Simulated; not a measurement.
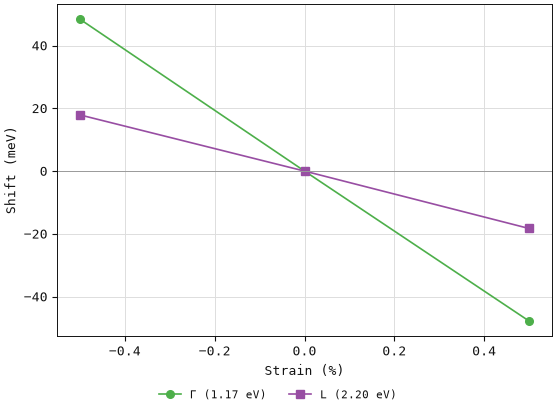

Shifts of the lowest conduction level at the points named, against the centre of the valence top at Γ (unstrained energies in the legend).

System: zincblende CdTe, space group F-43m (No. 216), 2 atoms in the primitive cell, in a cell relaxed beforehand; cubic a = 6.556 Å. Here all lengths are changed by ±0.5 %, and the atoms are carried along without relaxing. Computed with an electronic-structure code: r2SCAN, built-in PAW set, no spin polarisation, no spin-orbit coupling, 6×6×6 k mesh, 500 eV cutoff, fixed occupations.

**How fast does each conduction level move?**

For each 1 % of strain: −96 meV at Γ and −36 meV at L. Over dlnV = 3 % that gives deformation potentials of −3.2 eV at Γ and −1.2 eV at L, against the valence top.

Spin-orbit coupling is left out, which matters for Te. The PAW data sets were made with another functional. LDA, GGA and most meta-GGA functionals understate gaps.

Time and hardware: 3 timed runs behind this (inputs of 2 atoms) needed 4.1 to 4.3 s of wall time each, on one thread of Intel Xeon 6975P-C (Granite Rapids). The hosts were shared with other jobs. The program was a development build.
